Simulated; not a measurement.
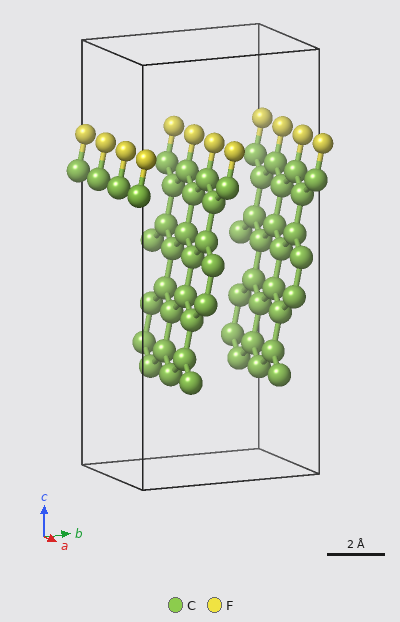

**Figure 1.** The structure (ball-and-stick view of the 3 × 2 repeat of the cell, with the vacuum cut short, seen slightly off an axis). An atom can appear more than once, as a periodic image.

# Single-point calculation, with input and output: C8F (part 1 of 3)

The run: single-point calculation of C8F (slab, 9 atoms in the cell). Method and program: DFT, PBEsol, dispersion d4, plane waves, PAW, spin-polarised.

The structure derives from an entry of the Crystallography Open Database. Figures and captions count atoms from 1; the log counts them from 0 in places.

**Input file**
```yaml
crystal:
  lattice:
    - [2.4589102509, 0.0, 0.0]
    - [-1.2294551255, 3.6674497121, 0.0]
    - [0.0, 0.0, 25.963927474]
  atoms:
    - { symbol: C, position: [0.7967867864, 0.5935735729, 0.3273772817] }
    - { symbol: C, position: [0.3155952838, 0.6311905677, 0.3541949105] }
    - { symbol: C, position: [0.3529778216, 0.7059556433, 0.4078432348] }
    - { symbol: C, position: [0.871786319, 0.7435726381, 0.4346608636] }
    - { symbol: C, position: [0.9088775022, 0.8169837505, 0.4886565093] }
    - { symbol: C, position: [0.4270596637, 0.8532210632, 0.5152140654] }
    - { symbol: C, position: [0.4647422073, 0.9279771652, 0.5695196252] }
    - { symbol: C, position: [0.9827419687, 0.9638811677, 0.5949630573] }
    - { symbol: F, position: [1.0186346197, 1.0356219864, 0.6450960829], spin: 1.0 }
basis:
  ecutwfc: 420
kpoints:
  mp_grid: { grid: [12, 8, 1] }
hamiltonian:
  xc: pbesol
  dispersion: d4
scf:
  occupations: { method: gaussian, width: 0.05 }
output:
  forces: true
  eigenvalues: true
magnetization:
  spin_polarized: true
efield:
  axis: 3
  dipole_correction: true
  ramp_width: 0.04
```

Launched with:
```bash
dft run input.yaml --threads 2 --pin off --max-ram 5120MiB --backend cpu --events-out ev --progress --plain --runs-dir out
```

**The program's output**
```
Engine: dft, x86_64-unknown-linux-gnu
Pseudopotentials: kind: paw
Pseudopotential: C, paw, valence charge 4, recommended cutoff 420 eV (normal), C.paw
Pseudopotential: F, paw, valence charge 7, recommended cutoff 420 eV (normal), F.paw
Functional definition: PBEsol
  exchange = pbesol_x
  correlation = pbesol_c
Crystal: 9 atoms, lattice volume = 234.141 Å³
Basis set: ecut = 420 eV, 4587 PW (Γ), exchange–correlation on 36×54×360 points (8 copies of the dense FFT grid, shifted against one another)
Bands: 29, of which v1, the nominal top of the filled ones, is band 20 counted from 1 (19 counted from 0)
Symmetry: 1 space group operations
k-points: 50 of 96 (time reversal used)
Non-local potential: C, projectors of the file, l = 0: 2, l = 1: 2, l = 2: 1
Non-local potential: F, projectors of the file, l = 0: 2, l = 1: 2, l = 2: 1
PAW form: soft (Blöchl's): semilocal exchange-correlation on the pseudo side does not see the compensation charge
PAW frozen core: C, regenerated for the run's functional, and the local potential with it (the file was generated under x = pbe(κ = 0.804, μ = 0.2195149727645171), c = pbe(β = 0.06672455060314922))
PAW frozen core: F, regenerated for the run's functional, and the local potential with it (the file was generated under x = pbe(κ = 0.804, μ = 0.2195149727645171), c = pbe(β = 0.06672455060314922))
PAW one-centre angular grid: C, 110 points (default); XC on 64 Gauss nodes
PAW one-centre angular grid: F, 110 points (default); XC on 64 Gauss nodes
Initial density: superposition of atomic densities (neutral atoms: chi_scale 0, normalization atom)
Starting moments: Σ|m| = 1 μB on 1 of 9 sites
Initial wavefunctions: pseudopotential atomic-orbital guess
Functional: x = pbesol(κ = 0.804, μ = 0.12345679012345678), c = pbesol(β = 0.046)
```

The run behind this (9 atoms in its input) took 73 s of wall time on 2 threads of AMD EPYC 7R43 (Zen 3), with a peak memory of 0.82 GiB. The host was shared, so the time is rough. The program was a development build.
